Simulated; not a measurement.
# V3Au: one candidate structure

Aim: relax V3Au from this start, structure listed in a database for this formula (Pm-3m, No. 221), and see where it ends.

Program: an electronic-structure code. Level of theory: DFT r2SCAN, scalar-relativistic, plane waves, PAW. These are calculated values, not measurements.

## (1) The structure to begin with

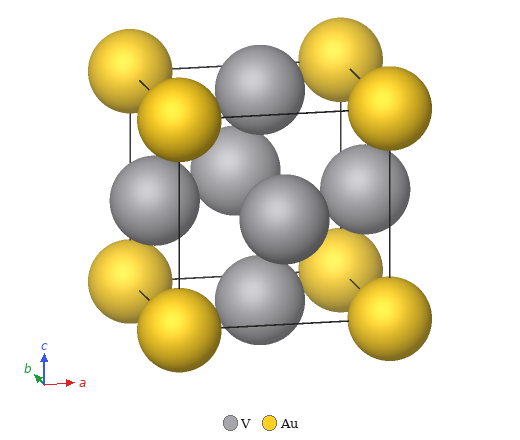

The starting structure, seen slightly off an axis (vanadium grey, gold amber). Atoms on the faces are drawn again on the opposite ones.

Structure file:

```
V Au
1.0
     3.87843    0.00000    0.00000
     0.00000    3.87843    0.00000
     0.00000    0.00000    3.87843
V Au
3 1
Direct
  0.00000 0.50000 0.50000
  0.50000 0.50000 0.00000
  0.50000 0.00000 0.50000
  0.00000 0.00000 0.00000
```

## (2) Probe: one point at the start

Contents of input.yaml:

```yaml
crystal:
  lattice:
    - [3.878429, 0.0, 0.0]
    - [0.0, 3.878429, 0.0]
    - [0.0, 0.0, 3.878429]
  atoms:
    - { symbol: V, position: [0.0, 0.5, 0.5], spin: 2.0 }
    - { symbol: V, position: [0.5, 0.5, 0.0], spin: 2.0 }
    - { symbol: V, position: [0.5, 0.0, 0.5], spin: 2.0 }
    - { symbol: Au, position: [0.0, 0.0, 0.0] }
basis:
  ecutwfc: 500
kpoints:
  mp_grid: { grid: [6, 6, 6] }
hamiltonian:
  xc: r2scan
scf:
  occupations: { method: gaussian, width: 0.1 }
  lower_state_search: "off"
output:
  forces: true
  stress: true
  eigenvalues: true
  populations: true
magnetization:
  spin_polarized: true
```

Command:

```
dft run input.yaml --threads 1 --pin off --max-ram 2560MiB --backend cpu --events-out ev --progress --plain --runs-dir out
```

Log (excerpt; [...] marks lines left out):

```text
[...]
this state was not tested for a lower state beside it, because the mixer in use, unlike msr1, does not test its closes by its own steps (another_mixer; see scf.mixing.algorithm and scf.lower_state_search)
SCF converged after 18 iterations
Magnetization: 2.9576 μB (30.4788 up, 27.5212 down)
Absolute magnetization: 3.0820 μB (∫|ρ↑−ρ↓|, with the PAW one-centre terms)
Spin contamination: 0.0691 ħ² per cell (⟨S²⟩ above its minimum at these occupations)
Per-site moments (μB) at R_I (Å): [(0.8646791651081264, 1.1312661715783563), (0.8646791651081259, 1.1312661715783563), (0.8646791651081265, 1.1312661715783563), (0.09343279894272875, 1.1312661715783563)]
Free energy (F): -21914.647420 eV
[...]
E sigma→0 (E₀):  -21914.637687 eV
Entropy (-TS):   -0.019465 eV (-4.866 meV/atom)
Fermi energy:    17.857487 eV
[...]
--- Forces (eV/Å), atoms counted from 1 ---
  atom   1  V      0.00000000     0.00000000     0.00000000
  atom   2  V      0.00000000    -0.00000000     0.00000000
  atom   3  V      0.00000000    -0.00000000    -0.00000000
  atom   4  Au    -0.00000000    -0.00000000    -0.00000000
[...]
--- Stress (GPa, compression-positive) ---
       -0.992726      -0.000000       0.000000
       -0.000000      -0.992726       0.000000
        0.000000      -0.000000      -0.992726
  P = ⅓ Tr σ = -0.9927 GPa (-9.927 kbar)
--- Band table (eV; the first three rows and the last of 40) ---
[...]
--- Löwdin populations: 4 sites ---
  site symbol       q [e]    m [muB]
     0      V     12.8408     0.9720
     1      V     12.8408     0.9720
     2      V     12.8408     0.9720
     3     Au     18.6070     0.0680
  spilling = 0.015012 (of n_electrons = 58.000000)
```

Wall time 21 s (1 thread of Intel Xeon 6975P-C (Granite Rapids), shared host); peak memory 0.54 GiB.

Per atom:

```csv
atom,moment in the atom's sphere (μB),Löwdin electrons
V1,0.86,12.84
V2,0.86,12.84
V3,0.86,12.84
Au4,0.09,18.61
```

The Löwdin counts miss 0.87 of the 58 electrons, which the atomic orbitals do not span, so they are no charges.

From the probe: pressure -1.0 GPa, largest force 0.00 eV/Å, gap on this mesh none (metal). The gap decides the next run's mesh: 12×12×12 points.

## (3) The relaxation

Contents of input.yaml:

```yaml
crystal:
  lattice:
    - [3.878429, 0.0, 0.0]
    - [0.0, 3.878429, 0.0]
    - [0.0, 0.0, 3.878429]
  atoms:
    - { symbol: V, position: [0.0, 0.5, 0.5], spin: 0.95 }
    - { symbol: V, position: [0.5, 0.5, 0.0], spin: 0.95 }
    - { symbol: V, position: [0.5, 0.0, 0.5], spin: 0.95 }
    - { symbol: Au, position: [0.0, 0.0, 0.0] }
basis:
  ecutwfc: 500
kpoints:
  mp_grid: { grid: [12, 12, 12] }
hamiltonian:
  xc: r2scan
scf:
  occupations: { method: gaussian, width: 0.1 }
output:
  forces: true
  stress: true
  eigenvalues: true
  populations: true
magnetization:
  spin_polarized: true
relax:
  adjacent_minimum: "off"
  f_tol: 0.01
  max_steps: 80
  cell: { stress_tol: 0.05 }
```

Command:

```
dft run input.yaml --threads 1 --pin off --max-ram 2560MiB --backend cpu --events-out ev --progress --plain --runs-dir out
```

Log:

```text
Warning: RAYON_NUM_THREADS=1 ignored (pool sized by the plan → 1); use --threads N
Engine: dft, x86_64-unknown-linux-gnu
Pseudopotentials: kind: paw
Pseudopotential: V, paw, valence charge 13, recommended cutoff 500 eV (meta_gga), V.paw
Pseudopotential: Au, paw, valence charge 19, recommended cutoff 500 eV (meta_gga), Au.paw
Functional definition: r2SCAN
  parameter k0 = 0.174
  parameter k1 = 0.065
  parameter a1 = 4.9479
  exchange = r2scan_x(k0 = k0, k1 = k1, a1 = a1)
  correlation = r2scan_c
Crystal: 4 atoms, lattice volume = 58.340 Å³
Basis set: ecut = 500 eV, 1503 PW (Γ), exchange–correlation on 120×120×120 points (64 copies of the dense FFT grid, shifted against one another)
Bands: 37, of which v1, the nominal top of the filled ones, is band 29 counted from 1 (28 counted from 0)
Symmetry: 48 space group operations
Space group: Pm-3m (ITA 221), of the structure as read, at distance tolerance 3.9e-5 Å
Magnetic group: BNS 221.92 (UNI 1594), of the structure as read, at distance tolerance 3.9e-5 Å
k-points: 84 of 1728
Non-local potential: V, projectors of the file, l = 0: 3, l = 1: 2, l = 2: 3, l = 3: 1
Non-local potential: Au, projectors of the file, l = 0: 3, l = 1: 2, l = 2: 2, l = 3: 1
PAW form: soft (Blöchl's): semilocal exchange-correlation on the pseudo side does not see the compensation charge
PAW frozen core: V, regenerated for the run's functional (the file was generated under x = pbe(κ = 0.804, μ = 0.2195149727645171), c = pbe(β = 0.06672455060314922))
PAW frozen core: Au, regenerated for the run's functional (the file was generated under x = pbe(κ = 0.804, μ = 0.2195149727645171), c = pbe(β = 0.06672455060314922))
PAW one-centre angular grid: V, 590 points (default); XC on 160 Gauss nodes
PAW one-centre angular grid: Au, 590 points (default); XC on 160 Gauss nodes
Initial density: superposition of atomic densities (chi_scale 0.1, normalization cell, long waves kept (reshape's long-wave potential 0.00 eV rms))
Starting moments: Σ|m| = 2.85 μB on 3 of 4 sites
Initial wavefunctions: pseudopotential atomic-orbital guess
Functional: x = r2scan, c = r2scan; τ floored in thin density (d = 2e-4 eV/Å³)
SCF iter   1: F=—  HF=-21918.565062 eV  |F-HF|=—  |Δ(HF+E_count)|=         —  Δρ=1.32e-1 (↑1.31e-1 ↓1.32e-1)  dr2=7.85e1  dr2_τ=7.62e-1  dr2_m=3.23e-2  M=2.311 μB ∫|m|=2.497 μB  β_m=1.00  ethr=3.10e-3  ⟨swp⟩=3.5  Hψ=18716  notcnv=0
Mixer restart at iter 1: flushing history
preconditioner: auto → Kerker (q_TF=auto, 2.726 Å⁻¹)  [metal: Δε(μ)=0.001 eV  Ē_g=4.773 eV  σ=0.100 eV  W_gap=0.01  n_scr=18 (ndim 8)  ℏωp=24.8 eV  f_vac=0.000  D(μ)=5.16/eV (n_scr^D=80)]
spin=Collinear: Kerker preconditioning applied to the charge; magnetization (m = ρ↑ − ρ↓) channel mixes plain (no charge-response kernel on spin).
SCF iter   2: F=—  HF=-21915.784743 eV  |F-HF|=—  |Δ(HF+E_count)|=    2.78e0  Δρ=4.88e-2 (↑4.44e-2 ↓4.88e-2)  dr2=1.04e1  dr2_τ=2.58e-1  dr2_m=2.15e-2  M=2.325 μB ∫|m|=2.401 μB  β_m=1.00  ethr=3.10e-3  ⟨swp⟩=3.1  Hψ=14183  notcnv=0  defer=284  κ⁻¹=1.0e0(r=1)
SCF iter   3: F=—  HF=-21914.957596 eV  |F-HF|=—  |Δ(HF+E_count)|=   8.27e-1  Δρ=2.12e-2 (↑2.06e-2 ↓2.12e-2)  dr2=1.74e0  dr2_τ=4.31e-3  dr2_m=3.55e-3  M=2.455 μB ∫|m|=2.537 μB  β_m=1.00  ethr=3.10e-3  ⟨swp⟩=2.3  Hψ=10710  notcnv=0  defer=284  κ⁻¹=2.6e-2(r=2)
SCF iter   4: F=—  HF=-21914.698592 eV  |F-HF|=—  |Δ(HF+E_count)|=   2.59e-1  Δρ=1.37e-2 (↑1.34e-2 ↓1.37e-2)  dr2=5.46e-1  dr2_τ=2.45e-3  dr2_m=9.52e-4  M=2.543 μB ∫|m|=2.645 μB  β_m=1.00  ethr=3.00e-3  ⟨swp⟩=2.1  Hψ=8654  notcnv=0  defer=267  κ⁻¹=2.3e-3(r=3)
SCF iter   5: F=—  HF=-21914.666714 eV  |F-HF|=—  |Δ(HF+E_count)|=   3.19e-2  Δρ=7.18e-3 (↑7.18e-3 ↓7.01e-3)  dr2=1.20e-1  dr2_τ=1.60e-3  dr2_m=1.28e-4  M=2.651 μB ∫|m|=2.770 μB  β_m=1.00  ethr=9.41e-4  ⟨swp⟩=2.1  Hψ=12191  notcnv=0  defer=267  κ⁻¹=3.0e-4(r=4)
SCF iter   6: F=—  HF=-21914.649576 eV  |F-HF|=—  |Δ(HF+E_count)|=         —  Δρ=3.81e-3 (↑3.81e-3 ↓3.01e-3)  dr2=1.25e-2  dr2_τ=2.97e-4  dr2_m=2.39e-3  M=2.794 μB ∫|m|=2.896 μB  β_m=1.00  ethr=2.07e-4  ⟨swp⟩=2.1  Hψ=13523  notcnv=0  defer=268
Mixer restart at iter 6: flushing history
SCF iter   7: F=—  HF=-21914.651220 eV  |F-HF|=—  |Δ(HF+E_count)|=   1.64e-3  Δρ=2.58e-3 (↑2.58e-3 ↓2.11e-3)  dr2=6.67e-3  dr2_τ=1.01e-4  dr2_m=8.49e-4  M=2.858 μB ∫|m|=2.962 μB  β_m=1.00  ethr=2.15e-5  ⟨swp⟩=2.0  Hψ=8880  notcnv=0  defer=268  κ⁻¹=1.0e0(r=1)
SCF iter   8: F=—  HF=-21914.652924 eV  |F-HF|=—  |Δ(HF+E_count)|=   1.70e-3  Δρ=9.14e-4 (↑9.14e-4 ↓8.25e-4)  dr2=1.26e-3  dr2_τ=1.32e-5  dr2_m=2.38e-5  M=2.954 μB ∫|m|=3.071 μB  β_m=1.00  ethr=1.15e-5  ⟨swp⟩=2.0  Hψ=11926  notcnv=0  defer=268  κ⁻¹=2.0e-2(r=2)
SCF iter   9: F=—  HF=-21914.654444 eV  |F-HF|=—  |Δ(HF+E_count)|=   1.52e-3  Δρ=4.45e-4 (↑4.45e-4 ↓4.32e-4)  dr2=3.03e-4  dr2_τ=3.20e-6  dr2_m=1.10e-5  M=2.960 μB ∫|m|=3.084 μB  β_m=1.00  ethr=2.17e-6  ⟨swp⟩=2.0  Hψ=11043  notcnv=0  defer=268  κ⁻¹=1.1e-2(r=3)
SCF iter  10: F=—  HF=-21914.654698 eV  |F-HF|=—  |Δ(HF+E_count)|=   2.54e-4  Δρ=2.62e-4 (↑2.48e-4 ↓2.62e-4)  dr2=4.63e-5  dr2_τ=1.23e-6  dr2_m=1.10e-5  M=2.960 μB ∫|m|=3.086 μB  β_m=1.00  ethr=5.22e-7  ⟨swp⟩=2.0  Hψ=11118  notcnv=0  defer=268  κ⁻¹=1.8e-3(r=4)
SCF iter  11: F=—  HF=-21914.654718 eV  |F-HF|=—  |Δ(HF+E_count)|=   1.95e-5  Δρ=1.25e-4 (↑1.25e-4 ↓1.25e-4)  dr2=1.57e-5  dr2_τ=4.44e-7  dr2_m=1.24e-6  M=2.952 μB ∫|m|=3.077 μB  β_m=1.00  ethr=7.99e-8  ⟨swp⟩=2.0  Hψ=11117  notcnv=0  defer=268  κ⁻¹=1.0e-3(r=5)
SCF iter  12: F=—  HF=-21914.654721 eV  |F-HF|=—  |Δ(HF+E_count)|=   3.02e-6  Δρ=6.34e-5 (↑5.28e-5 ↓6.34e-5)  dr2=2.60e-6  dr2_τ=1.13e-7  dr2_m=3.36e-7  M=2.950 μB ∫|m|=3.073 μB  β_m=1.00  ethr=2.70e-8  ⟨swp⟩=2.0  Hψ=11112  notcnv=0  defer=268  κ⁻¹=5.6e-5(r=6)
SCF iter  13: F=—  HF=-21914.654735 eV  |F-HF|=—  |Δ(HF+E_count)|=   1.41e-5  Δρ=3.04e-5 (↑2.52e-5 ↓3.04e-5)  dr2=4.31e-7  dr2_τ=2.39e-8  dr2_m=1.68e-7  M=2.953 μB ∫|m|=3.077 μB  β_m=1.00  ethr=4.48e-9  ⟨swp⟩=2.0  Hψ=11163  notcnv=0  defer=268  κ⁻¹=1.5e-5(r=7)
SCF iter  14: F=—  HF=-21914.654737 eV  |F-HF|=—  |Δ(HF+E_count)|=   2.16e-6  Δρ=8.83e-6 (↑8.83e-6 ↓8.52e-6)  dr2=8.40e-8  dr2_τ=1.98e-9  dr2_m=5.43e-9  M=2.954 μB ∫|m|=3.077 μB  β_m=1.00  ethr=7.43e-10  ⟨swp⟩=2.0  Hψ=11147  notcnv=0  defer=268  κ⁻¹=4.4e-6(r=8)
SCF iter  15: F=—  HF=-21914.654737 eV  |F-HF|=—  |Δ(HF+E_count)|=   1.35e-7  Δρ=7.54e-6 (↑6.56e-6 ↓7.54e-6)  dr2=2.72e-8  dr2_τ=1.10e-9  dr2_m=1.45e-8  M=2.954 μB ∫|m|=3.077 μB  β_m=1.00  ethr=1.45e-10  ⟨swp⟩=6.8  Hψ=22599  notcnv=0  κ⁻¹=1.3e-6(r=8)
SCF iter  16: F=-21914.654737 eV  HF=-21914.654737 eV  |F-HF|=8.06e-9  |Δ(HF+E_count)|=   7.90e-8  Δρ=2.25e-6 (↑2.25e-6 ↓1.94e-6)  dr2=5.28e-9  dr2_τ=7.64e-11  dr2_m=2.93e-10  M=2.954 μB ∫|m|=3.078 μB  ethr=4.69e-11  ⟨swp⟩=4.0  Hψ=18190  notcnv=0
SCF 1 converged in 16 iterations: F = -21914.654737 eV  dr2 = 5.28e-9
relax step   1: F+E_penalty+E_count = -21914.65473682 eV  Δ(F+E_penalty+E_count) = +0.000e0 eV  max|allowed force component| = 4.404e-29 eV/Å  Δτ_max = 0.0000 Å  P = -1.106 GPa  Ω = 58.340 Å³  (16 SCF iters, dr2 threshold 1.00e-7 eV, accepted)
[... 19 lines left out ...]
relax step   2: F+E_penalty+E_count = -21914.65586396 eV  Δ(F+E_penalty+E_count) = -1.127e-3 eV  max|allowed force component| = 2.117e-29 eV/Å  Δτ_max = 0.0000 Å  P = +0.671 GPa  Ω = 57.754 Å³  energy of the carried Pulay correction = +2.984e-4 eV  (9 SCF iters, dr2 threshold 4.00e-7 eV, accepted)
[... 14 lines left out ...]
relax step   3: F+E_penalty+E_count = -21914.65620503 eV  Δ(F+E_penalty+E_count) = -3.411e-4 eV  max|allowed force component| = 4.799e-30 eV/Å  Δτ_max = 0.0000 Å  P = -0.007 GPa  Ω = 57.974 Å³  energy of the carried Pulay correction = +1.862e-4 eV  (8 SCF iters, dr2 threshold 4.00e-7 eV, accepted)
[... 14 lines left out ...]
relax step   4: F+E_penalty+E_count = -21914.65604095 eV  Δ(F+E_penalty+E_count) = +1.641e-4 eV  max|allowed force component| = 9.598e-30 eV/Å  Δτ_max = 0.0000 Å  P = -0.011 GPa  Ω = 57.974 Å³  stress off target by 1.15e-2 GPa  SCF on the basis re-selected at this cell (its energy is not comparable with the rows above)  (10 SCF iters)
basis re-selected at this cell: Δ(F+E_penalty+E_count) = +1.641e-4 eV, ΔP = -0.004 GPa vs the last step (what re-selecting the basis moved, of the pressure what is left beyond the Pulay correction that the steps carried, after the strain that the cell walked since its last selection, with what the two solves' SCF thresholds leave and, on support functions, any second-order correction that the steps lacked; it is no measure of the basis error at this ecutwfc). This SCF's stress stands 1.15e-2 GPa from its target on what of the cell is left free (relax.cell.stress_tol is 5.00e-2 GPa) and its largest allowed force component is 9.60e-30 eV/Å (relax.f_tol is 1.00e-2 eV/Å): within both
SCF converged after 10 iterations
Stability not checked: this state was not tested for a lower state beside it, because the mixer in use, unlike msr1, does not test its closes by its own steps (another_mixer; see scf.mixing.algorithm and scf.lower_state_search)
Magnetization: 2.9105 μB (30.4553 up, 27.5447 down)
Absolute magnetization: 3.0259 μB (∫|ρ↑−ρ↓|, with the PAW one-centre terms)
Spin contamination: 0.0665 ħ² per cell (⟨S²⟩ above its minimum at these occupations)
Per-site moments (μB) at R_I (Å): [(0.8465566830887964, 1.1288935637019362), (0.8465566830887971, 1.1288935637019362), (0.8465566830887978, 1.1288935637019362), (0.09532968395257446, 1.1288935637019362)]
Free energy (F): -21914.656041 eV
Harris-Foulkes:  -21914.656041 eV  (|F-HF|=3.64e-12)
Internal energy: -21914.636034 eV  (E = F + TS)
E sigma→0 (E₀):  -21914.646038 eV
Entropy (-TS):   -0.020007 eV (-5.002 meV/atom)
Fermi energy:    17.995328 eV
--- Per-component energies (eV) ---
  E_band       = -732.886964
  E_kinetic    = 1610.046819
  E_local      = -4471.949472  (includes V_loc(G=0)·N_el)
  E_nonlocal   = -65.666886
  E_hartree    = 1991.167606
  E_xc         = -599.371770
  E_vxc        = -862.475857  (∫ρ·V_xc dr)
  E_paw        = -13091.651598  (= ΣΔE_a)
  E_vpaw       = -983.749887  (= ΣTr[D̂ρ^β])
  E_aug_tail   = 0.001513  (compensation charges beyond the density's cutoff)
  E_vtau       = 58.571610  (kinetic-family band-sum trace: ∫τ·v_τ [+ j·A + Jᵃ·Aᵃ] dr)
  E_ewald      = -7286.238579
  E_core_change = -0.973666  (= ΣΔE_core)
  E_smearing   = -0.020007  (= −TS)
  E_closure    = 0.000000  (closes the sum)
  Σ components = -21914.656041   (vs F -21914.656041, Δ=0.00e0)
--- Forces (eV/Å), atoms counted from 1 ---
  atom   1  V      0.00000000     0.00000000     0.00000000
  atom   2  V      0.00000000    -0.00000000    -0.00000000
  atom   3  V      0.00000000    -0.00000000     0.00000000
  atom   4  Au    -0.00000000    -0.00000000     0.00000000
  max |Σ_I F_I| component: 2.68e-29 eV/Å
--- Stress (GPa, compression-positive) ---
       -0.011466       0.000000      -0.000000
        0.000000      -0.011466       0.000000
       -0.000000       0.000000      -0.011466
  P = ⅓ Tr σ = -0.0115 GPa (-0.115 kbar)
--- Band table (eV; the first three rows and the last of 168) ---
  k-point 0 ↑: bands = ["-90.9204", "-49.2744", "-49.1316", "-49.1316", "-41.7123", "-41.7123", "-41.7123", "-22.1554", "-22.1554", "-22.1554", "-21.9150", "-21.9150", "-21.9150", "-21.6069", "-21.6069", "-21.6069", "9.0147", "11.0680", "11.0680", "11.8766", "11.8766", "11.8766", "14.0834", "16.3304", "16.3304", "16.3304", "17.4435", "17.4435", "19.9097", "19.9097", "19.9097", "20.0390", "20.2633", "20.2633", "20.2633", "20.3694", "20.3694"]
[... 3 lines left out ...]
--- Relaxed structure (3 steps of the walk, 3 accepted, 1 SCFs on fresh bases) ---
  F+E_penalty+E_count = -21914.65604095 eV   max|allowed force component| = 9.598e-30 eV/Å   (the final SCF, on the basis selected at the relaxed cell)
  cell:  # Å, volume = 57.9738 Å³
    - [3.8702947594253905, 1.925929944387236e-34, -1.2839532962581572e-34]
    - [1.2839532962581574e-34, 3.8702947594253905, 0.0]
    - [-6.419766481290786e-35, 0.0, 3.8702947594253905]
  atoms:
    - { symbol: V, position: [4.526072018411436e-37, 0.5, 0.5] }
    - { symbol: V, position: [0.5, 0.5, 1.2123407191668752e-37] }
    - { symbol: V, position: [0.5, 1.535631577382501e-37, 0.5] }
    - { symbol: Au, position: [2.5216686959372736e-36, -1.697277006809538e-37, -1.373986148409796e-37] }
--- Löwdin populations: 4 sites ---
  site symbol       q [e]    m [muB]
     0      V     12.8427     0.9532
     1      V     12.8427     0.9532
     2      V     12.8427     0.9532
     3     Au     18.6001     0.0680
  spilling = 0.015032 (of n_electrons = 58.000000)
```

Wall time 3.3 min (1 thread of Intel Xeon 6975P-C (Granite Rapids), shared host); peak memory 0.78 GiB.

Relaxation path:

```csv
step,E - E(step 1) (eV/cell),largest force component (eV/Å),pressure (GPa),volume (Å³)
1,0.0000,0.0000,-1.11,58.34
2,-0.0011,0.0000,0.67,57.75
3,-0.0015,0.0000,-0.01,57.97
4,-0.0013,0.0000,-0.01,57.97
```

Step 1 is the start. Step 4 repeats the geometry before it on a plane-wave basis chosen anew for that cell, so its energy need not be comparable with the rows above.

|  | before | after | change |
| --- | --- | --- | --- |
| a (Å) | 3.878 | 3.870 | -0.2 % |
| b (Å) | 3.878 | 3.870 | -0.2 % |
| c (Å) | 3.878 | 3.870 | -0.2 % |
| volume (Å³/atom) | 14.59 | 14.49 | -0.6 % |
| shortest distance (Å) | 2.742 | 2.737 | -0.2 % |
| space group (0.01 Å) | Pm-3m | Pm-3m | same |

The run keeps the 48 symmetry operations of the start, so it could not have lowered the symmetry.

By site:

```
atom  moment in the atom's sphere (μB)  Löwdin electrons
  V1                              0.85             12.84
  V2                              0.85             12.84
  V3                              0.85             12.84
 Au4                              0.10             18.60
```

The Löwdin counts miss 0.87 of the 58 electrons, which the atomic orbitals do not span, so they are no charges.

## (4) Results

Formation energies count from the elements, computed with the same settings in runs not shown here.

| quantity | value |
| --- | --- |
| cell | a = 3.870 Å, b = 3.870 Å, c = 3.870 Å, α = 90.00°, β = 90.00°, γ = 90.00° |
| space group | Pm-3m (No. 221) |
| volume | 14.49 Å³/atom |
| gap on the mesh | none (metal) |
| formation energy from the elements | +0.015 eV/atom |
| largest moment | 0.85 μB |

The space group stayed Pm-3m, and from the first guess the volume went from 14.59 to 14.49 Å³/atom. The formation energy of +0.02 eV/atom is positive, so the elements lie lower than this structure; another structure of the compound can lie lower. Other magnetic orders or occupations could lie lower; they were not searched in full. Spin-orbit coupling is left out for Au. The small moment in this metal comes from r2SCAN alone, which enlarges such moments; no other functional was run here.
